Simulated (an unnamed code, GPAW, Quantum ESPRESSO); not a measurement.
# Bands by layer and vacuum level of monolayer ZrBr, part 5 of 6

Aim: the bands that angle-resolved photoemission would see on monolayer ZrBr, and the vacuum level.

unnamed code, Quantum ESPRESSO 7.5 and GPAW 26.7.0; DFT, LDA, plane-wave PAW, default files, scalar-relativistic (the session's first sound run).

So far. Step 2 (The crystal that the slab is cut from): At the Fermi level the DOS is 3.56 states/eV a cell, and on the broadened curves Zr 4d holds 89 % of the total there. Step 4 (Layer-resolved bands, DOS and potential): The largest force component on a free atom is 0.098 eV/Å. The relaxation held a dispersion term that this run leaves out, so the two needn't agree; the term doesn't enter the levels.

### 8. Quantum ESPRESSO: bands

Level of this step: DFT, LDA, plane waves, ultrasoft GBRV pseudopotentials, scalar-relativistic (Quantum ESPRESSO).

The bands are solved at chosen points on the fixed potential, and their plane-wave coefficients give each state's share by layer.

bands.in reads:

```
&control
  calculation = 'bands'
  prefix = 'pes'
  outdir = './tmp'
  pseudo_dir = './pp'
  verbosity = 'high'
/
&system
  ibrav = 0
  nat = 4
  ntyp = 2
  ecutwfc = 40.0
  ecutrho = 200.0
  occupations = 'smearing'
  nbnd = 27
  smearing = 'fd'
  degauss = 0.00367
/
&electrons
  conv_thr = 4e-09
  mixing_beta = 0.3
  electron_maxstep = 120
  mixing_mode = 'local-TF'
  diago_full_acc = .true.
/
ATOMIC_SPECIES
Br 79.9040 br_lda_v1.4.uspp.F.UPF
Zr 91.2240 zr_lda_v1.uspp.F.UPF
CELL_PARAMETERS angstrom
 3.454387154 0.000000000 0.000000000
 -1.727193577 2.991587030 0.000000000
 0.000000000 0.000000000 21.341300547
ATOMIC_POSITIONS crystal
Br 0.333333333 0.666666667 0.643654355
Zr 0.666666667 0.333333333 0.556314616
Zr 0.333333333 0.666666667 0.443685384
Br 0.666666667 0.333333333 0.356345645
K_POINTS crystal
48
 0.33333333 0.33333333 0.00000000 1
 0.31666667 0.31666667 0.00000000 1
 0.30000000 0.30000000 0.00000000 1
 0.28333333 0.28333333 0.00000000 1
 0.26666667 0.26666667 0.00000000 1
 0.25000000 0.25000000 0.00000000 1
 ! [... 40 more points ...]
 0.36666667 0.26666667 0.00000000 1
 0.35000000 0.30000000 0.00000000 1
```

Command:

```console
$ OMP_NUM_THREADS=1 mpirun -n 8 pw.x -nk 8 -in bands.in > bands.out
```

Log:

```text
[banner, memory and clock lines left out]
Program PWSCF v.7.5 starts

          URL

     Atomic positions and unit cell read from directory:
     ./tmp/pes.save/

     Message from routine setup:
     using ibrav=0 with symmetry is DISCOURAGED, use correct ibrav instead

     G-vector sticks info

     bravais-lattice index     =            0
     lattice parameter (alat)  =       6.5278  a.u.
     unit-cell volume          =    1488.2988 (a.u.)^3
     number of atoms/cell      =            4
     number of atomic types    =            2
     number of electrons       =        38.00
     number of Kohn-Sham states=           27
     kinetic-energy cutoff     =      40.0000  Ry
     charge density cutoff     =     200.0000  Ry
     Exchange-correlation= SLA  PZ   NOGX NOGC
                           (   1   1   0   0   0   0   0)

     celldm(1)=   6.527846  celldm(2)=   0.000000  celldm(3)=   0.000000
     celldm(4)=   0.000000  celldm(5)=   0.000000  celldm(6)=   0.000000

     crystal axes: (cart. coord. in units of alat)
               a(1) = (   1.000000   0.000000   0.000000 )
               a(2) = (  -0.500000   0.866025   0.000000 )
               a(3) = (   0.000000   0.000000   6.178028 )

     reciprocal axes: (cart. coord. in units 2 pi/alat)
               b(1) = (  1.000000  0.577350 -0.000000 )
               b(2) = (  0.000000  1.154701  0.000000 )
               b(3) = (  0.000000 -0.000000  0.161864 )

     PseudoPot. # 1 for Br read from file:
     ./pp/br_lda_v1.4.uspp.F.UPF
     Pseudo is Ultrasoft + core correction, Zval =  7.0
     Generated by new atomic code, or converted to UPF format
     Using radial grid of  879 points,  6 beta functions with:
                l(1) =   0
                l(2) =   0
                l(3) =   1
                l(4) =   1
                l(5) =   2
                l(6) =   2
     Q(r) pseudized with  8 coefficients,  rinner =    1.100   1.100   1.100
                                                       1.100   1.100

     PseudoPot. # 2 for Zr read from file:
     ./pp/zr_lda_v1.uspp.F.UPF
     Pseudo is Ultrasoft + core correction, Zval = 12.0
     Generated by new atomic code, or converted to UPF format
     Using radial grid of  887 points,  6 beta functions with:
                l(1) =   0
                l(2) =   0
                l(3) =   1
                l(4) =   1
                l(5) =   2
                l(6) =   2
     Q(r) pseudized with  6 coefficients,  rinner =    1.200   1.200   1.200
                                                       1.200   1.200

     atomic species   valence    mass     pseudopotential
     Br                7.00    79.90400     Br( 1.00)
     Zr               12.00    91.22400     Zr( 1.00)

     12 Sym. Ops., with inversion, found

                                    s                        frac. trans.

      isym =  1     identity

 cryst.   s( 1) = (     1          0          0      )
                  (     0          1          0      )
                  (     0          0          1      )

 cart.    s( 1) = (  1.0000000  0.0000000  0.0000000 )
                  (  0.0000000  1.0000000  0.0000000 )
                  (  0.0000000  0.0000000  1.0000000 )

      isym =  2     180 deg rotation - cart. axis [1,0,0]

 cryst.   s( 2) = (     1          0          0      )
                  (    -1         -1          0      )
                  (     0          0         -1      )

 cart.    s( 2) = (  1.0000000  0.0000000  0.0000000 )
                  (  0.0000000 -1.0000000  0.0000000 )
                  (  0.0000000  0.0000000 -1.0000000 )

      isym =  3     120 deg rotation - cryst. axis [0,0,1]

 cryst.   s( 3) = (     0          1          0      )
                  (    -1         -1          0      )
                  (     0          0          1      )

 cart.    s( 3) = ( -0.5000000 -0.8660254  0.0000000 )
                  (  0.8660254 -0.5000000  0.0000000 )
                  (  0.0000000  0.0000000  1.0000000 )

      isym =  4     120 deg rotation - cryst. axis [0,0,-1]

 cryst.   s( 4) = (    -1         -1          0      )
                  (     1          0          0      )
                  (     0          0          1      )

 cart.    s( 4) = ( -0.5000000  0.8660254  0.0000000 )
                  ( -0.8660254 -0.5000000  0.0000000 )
                  (  0.0000000  0.0000000  1.0000000 )

      isym =  5     180 deg rotation - cryst. axis [0,1,0]

 cryst.   s( 5) = (    -1         -1          0      )
[...]
cart.    s( 5) = ( -0.5000000 -0.8660254  0.0000000 )
[...]
isym =  6     180 deg rotation - cryst. axis [1,1,0]

 cryst.   s( 6) = (     0          1          0      )
[...]
cart.    s( 6) = ( -0.5000000  0.8660254  0.0000000 )
[...]
isym =  7     inversion

 cryst.   s( 7) = (    -1          0          0      )
[...]
cart.    s( 7) = ( -1.0000000  0.0000000  0.0000000 )
[...]
isym =  8     inv. 180 deg rotation - cart. axis [1,0,0]

 cryst.   s( 8) = (    -1          0          0      )
[...]
cart.    s( 8) = ( -1.0000000  0.0000000  0.0000000 )
[...]
isym =  9     inv. 120 deg rotation - cryst. axis [0,0,1]

 cryst.   s( 9) = (     0         -1          0      )
[...]
cart.    s( 9) = (  0.5000000  0.8660254  0.0000000 )
[...]
isym = 10     inv. 120 deg rotation - cryst. axis [0,0,-1]

 cryst.   s(10) = (     1          1          0      )
[...]
cart.    s(10) = (  0.5000000 -0.8660254  0.0000000 )
[...]
isym = 11     inv. 180 deg rotation - cryst. axis [0,1,0]

 cryst.   s(11) = (     1          1          0      )
                  (     0         -1          0      )
                  (     0          0          1      )

 cart.    s(11) = (  0.5000000  0.8660254  0.0000000 )
                  (  0.8660254 -0.5000000  0.0000000 )
                  (  0.0000000  0.0000000  1.0000000 )

      isym = 12     inv. 180 deg rotation - cryst. axis [1,1,0]

 cryst.   s(12) = (     0         -1          0      )
                  (    -1          0          0      )
                  (     0          0          1      )

 cart.    s(12) = (  0.5000000 -0.8660254  0.0000000 )
                  ( -0.8660254 -0.5000000  0.0000000 )
                  (  0.0000000  0.0000000  1.0000000 )

   Cartesian axes

     site n.     atom                  positions (alat units)
         1        Br     tau(   1) = (  -0.0000000   0.5773503   3.9765146  )
[...]
k(    2) = (   0.3166667   0.5484828   0.0000000), wk =   0.0416667
        k(    3) = (   0.3000000   0.5196152   0.0000000), wk =   0.0416667
        k(    4) = (   0.2833333   0.4907477   0.0000000), wk =   0.0416667
        k(    5) = (   0.2666667   0.4618802   0.0000000), wk =   0.0416667
        k(    6) = (   0.2500000   0.4330127   0.0000000), wk =   0.0416667
        k(    7) = (   0.2333333   0.4041452   0.0000000), wk =   0.0416667
        k(    8) = (   0.2166667   0.3752777   0.0000000), wk =   0.0416667
        k(    9) = (   0.2000000   0.3464102   0.0000000), wk =   0.0416667
        k(   10) = (   0.1833333   0.3175426   0.0000000), wk =   0.0416667
        k(   11) = (   0.1666667   0.2886751   0.0000000), wk =   0.0416667
        k(   12) = (   0.1500000   0.2598076   0.0000000), wk =   0.0416667
        k(   13) = (   0.1333333   0.2309401   0.0000000), wk =   0.0416667
        k(   14) = (   0.1166667   0.2020726   0.0000000), wk =   0.0416667
        k(   15) = (   0.1000000   0.1732051   0.0000000), wk =   0.0416667
        k(   16) = (   0.0833333   0.1443376   0.0000000), wk =   0.0416667
[...]
cryst. coord.
[...]
k(   41) = (   0.4666667   0.0666667   0.0000000), wk =   0.0416667
        k(   42) = (   0.4500000   0.1000000   0.0000000), wk =   0.0416667
        k(   43) = (   0.4333333   0.1333333   0.0000000), wk =   0.0416667
        k(   44) = (   0.4166667   0.1666667   0.0000000), wk =   0.0416667
        k(   45) = (   0.4000000   0.2000000   0.0000000), wk =   0.0416667
        k(   46) = (   0.3833333   0.2333333   0.0000000), wk =   0.0416667
        k(   47) = (   0.3666667   0.2666667   0.0000000), wk =   0.0416667
        k(   48) = (   0.3500000   0.3000000   0.0000000), wk =   0.0416667

     Dense  grid:    71119 G-vectors     FFT dimensions: (  30,  30, 192)

     Smooth grid:    50833 G-vectors     FFT dimensions: (  27,  27, 180)

     The potential is recalculated from file :
     ./tmp/pes.save/charge-density

     negative rho (up, down):  1.209E-01 0.000E+00
     Starting wfcs are   34 randomized atomic wfcs

     Band Structure Calculation
     Davidson diagonalization with overlap

     Computing kpt #:     1  of     6 on this pool

     Computing kpt #:     2  of     6 on this pool

     Computing kpt #:     3  of     6 on this pool

     Computing kpt #:     4  of     6 on this pool

     Computing kpt #:     5  of     6 on this pool

     Computing kpt #:     6  of     6 on this pool

     ethr =  1.05E-11,  avg # of iterations = 31.6

     End of band structure calculation

          k = 0.3333 0.5774 0.0000 (  6330 PWs)   bands (ev):

   -46.8757 -46.8757 -25.2323 -25.2323 -25.1716 -24.9647 -24.8700 -24.8700
   -14.1375 -14.1375  -3.8663  -3.7933  -3.5427  -3.5427  -2.7138  -2.7138
     0.6733   1.3704   1.3704   2.9662   3.0512   5.1531   5.1531   5.2709
     5.5034   5.5034   7.9880

          k = 0.3167 0.5485 0.0000 (  6340 PWs)   bands (ev):

   -46.8787 -46.8731 -25.2369 -25.2337 -25.1647 -24.9621 -24.8801 -24.8599
   -14.1416 -14.1403  -3.9103  -3.8563  -3.4871  -3.4473  -2.7181  -2.7172
     0.6739   1.3448   1.3785   2.9629   3.0300   5.0779   5.1682   5.3016
     5.4846   5.5985   7.9198

          k = 0.3000 0.5196 0.0000 (  6352 PWs)   bands (ev):

   -46.8822 -46.8707 -25.2455 -25.2364 -25.1497 -24.9543 -24.8909 -24.8493
   -14.1534 -14.1508  -3.9809  -3.9416  -3.3602  -3.2845  -2.7296  -2.7281
     0.6715   1.3100   1.3741   2.9522   2.9633   4.9709   5.1006   5.3594
     5.5604   5.7565   7.8606

          k = 0.2833 0.4907 0.0000 (  6351 PWs)   bands (ev):

   -46.8862 -46.8686 -25.2528 -25.2386 -25.1323 -24.9422 -24.9014 -24.8389
   -14.1735 -14.1698  -4.0305  -3.9973  -3.2082  -3.1081  -2.7507  -2.7417
     0.6588   1.2744   1.3674   2.8567   2.9385   4.8504   4.9789   5.4273
     5.6858   5.9312   7.7104

          k = 0.2667 0.4619 0.0000 (  6369 PWs)   bands (ev):

   -46.8907 -46.8668 -25.2569 -25.2389 -25.1150 -24.9271 -24.9108 -24.8289
   -14.2021 -14.1977  -4.0463  -4.0142  -3.0446  -2.9408  -2.7797  -2.7461
     0.6307   1.2438   1.3664   2.7233   2.9295   4.7205   4.8369   5.4999
     5.8060   6.0608   7.4635

          k = 0.2500 0.4330 0.0000 (  6355 PWs)   bands (ev):

   -46.8957 -46.8655 -25.2577 -25.2359 -25.0989 -24.9179 -24.9099 -24.8197
[...]
5.8865   6.0914   7.1310

          k = 0.2333 0.4041 0.0000 (  6339 PWs)   bands (ev):

[...]
5.9068   6.0107   6.7671

          k = 0.2167 0.3753 0.0000 (  6359 PWs)   bands (ev):

[...]
5.8530   5.8760   6.4229

          k = 0.2000 0.3464 0.0000 (  6347 PWs)   bands (ev):

[...]
5.7113   5.8086   6.1436

          k = 0.1833 0.3175 0.0000 (  6367 PWs)   bands (ev):

[...]
5.5000   5.7841   5.9400

          k = 0.1667 0.2887 0.0000 (  6359 PWs)   bands (ev):

[...]
5.2877   5.7494   5.7707

          k = 0.1500 0.2598 0.0000 (  6383 PWs)   bands (ev):

[...]
5.1231   5.6078   5.6957

          k = 0.1333 0.2309 0.0000 (  6387 PWs)   bands (ev):

[...]
5.0178   5.4467   5.6248

          k = 0.1167 0.2021 0.0000 (  6401 PWs)   bands (ev):

[...]
4.9592   5.2917   5.5415

          k = 0.1000 0.1732 0.0000 (  6387 PWs)   bands (ev):

[...]
4.9280   5.1515   5.4511

          k = 0.0833 0.1443 0.0000 (  6393 PWs)   bands (ev):

[...]
4.9100   5.0380   5.3591

[...]
k = 0.4667 0.3464 0.0000 (  6332 PWs)   bands (ev):

[...]
5.8016   5.8456   6.6064

          k = 0.4500 0.3753 0.0000 (  6336 PWs)   bands (ev):

[...]
5.7885   5.8215   6.8143

          k = 0.4333 0.4041 0.0000 (  6330 PWs)   bands (ev):

[...]
5.8155   5.8269   7.0032

          k = 0.4167 0.4330 0.0000 (  6328 PWs)   bands (ev):

[...]
5.7995   5.8146   7.1680

          k = 0.4000 0.4619 0.0000 (  6322 PWs)   bands (ev):

[...]
5.7363   5.7814   7.3270

          k = 0.3833 0.4907 0.0000 (  6338 PWs)   bands (ev):

[...]
-14.1629 -14.1589  -4.1364  -4.1151  -3.0934  -3.0473  -2.7555  -2.7342
     0.6971   1.1997   1.2994   2.9725   2.9997   5.0317   5.1800   5.3877
     5.6478   5.7225   7.4923

          k = 0.3667 0.5196 0.0000 (  6336 PWs)   bands (ev):

   -46.8814 -46.8712 -25.2522 -25.2370 -25.1448 -24.9565 -24.8847 -24.8537
   -14.1502 -14.1475  -4.0129  -4.0039  -3.2966  -3.2679  -2.7343  -2.7229
     0.6840   1.2828   1.3540   2.9735   3.0028   5.0649   5.1570   5.3441
     5.5546   5.6493   7.6657

          k = 0.3500 0.5485 0.0000 (  6324 PWs)   bands (ev):

   -46.8785 -46.8732 -25.2385 -25.2333 -25.1638 -24.9623 -24.8788 -24.8610
   -14.1412 -14.1399  -3.9156  -3.8706  -3.4628  -3.4537  -2.7196  -2.7155
     0.6756   1.3404   1.3765   2.9659   3.0354   5.1065   5.1603   5.3021
     5.4921   5.5719   7.8422

     XML data file, pseudopotentials, collected wavefunctions

```

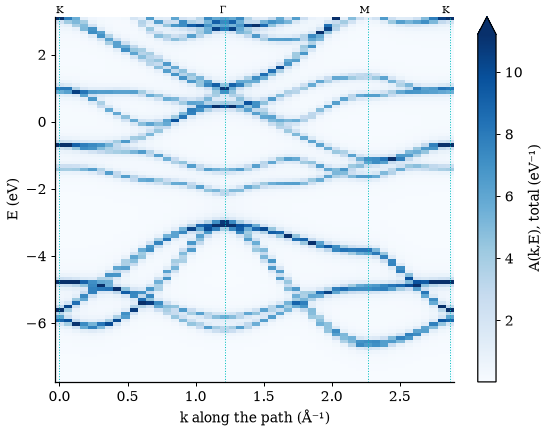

A(k,E), total over k along the path and E. Zero: Fermi level.

Peaks of A(k,E) at the labelled points: for each region the eleven nearest the zero at most, each over 6 % of that point's highest, and the highest may be left out; weight and spread sum the levels within three half widths or 0.3 eV, so near peaks share levels. Peaks of the spectral function, the first 40 of 83 rows:

```tsv
point	weight on	E (eV)	A (1/eV)	weight near the peak	rms spread of levels (eV)
K	total	-5.92	8.872	2	0.037
K	total	-5.86	9.063	4	0.146
K	total	-5.6	13.16	3	0.118
K	total	-4.78	12.53	2	0
K	total	-1.38	6.373	1	0
K	total	-0.68	12.44	2	0
K	total	0.92	8.071	2	0.043
K	total	0.98	8.072	2	0.043
K	total	3.1	13.9	3	0.056
K	top	-5.92	4.224	0.956	0.037
K	top	-5.86	4.338	1.907	0.146
K	top	-5.6	6.258	1.432	0.118
K	top	-4.78	5.626	0.898	0
K	top	-1.38	0.463	0.072	0
K	top	-0.68	1.317	0.211	0
K	top	0.92	1.869	0.436	0.042
K	top	0.98	1.648	0.436	0.042
K	top	3.1	2.676	0.67	0.059
K	middle	-5.6	0.644	0.136	0.113
K	middle	-4.78	1.282	0.205	0
K	middle	-1.38	5.447	0.857	0
K	middle	-0.68	9.809	1.577	0
K	middle	0.92	4.334	1.128	0.042
K	middle	0.98	4.777	1.128	0.042
K	middle	3.1	8.552	1.661	0.05
Γ	total	-6.18	6.449	1	0
Γ	total	-5.8	6.441	1	0
Γ	total	-3.1	15.96	4	0.043
Γ	total	-3.04	15.94	4	0.043
Γ	total	-2.1	6.466	1	0
Γ	total	-1.46	6.376	1	0
Γ	total	0.48	12.86	2	0
Γ	total	0.9	8.664	3	0.054
Γ	total	1.02	13.5	3	0.054
Γ	total	2.8	13.39	4	0.109
Γ	total	3.02	13.36	4	0.109
Γ	top	-6.18	2.24	0.346	0
Γ	top	-5.8	2.631	0.41	0
Γ	top	-3.1	7.319	1.852	0.043
Γ	top	-3.04	7.433	1.852	0.043
```

Levels are drawn here with a half width of 0.05 eV, so heights of A(k,E) don't compare between steps with other widths.

[end of part 5 of 6]

[Logs are printed without paths, hosts, clocks, repeated set-up lines and the standing remarks that a program may print on its own settings, such as how far it seeks lower states.]

[Hosts, paths, dates, database ids (printed as entryN), source tags and the programs' standing remarks are cut or masked in the printed files.]

[Maps of the electrostatic potential energy from the unnamed code leave out the sawtooth potential of an applied field or a dipole correction, so their vacuum need not be flat; work functions include it.]
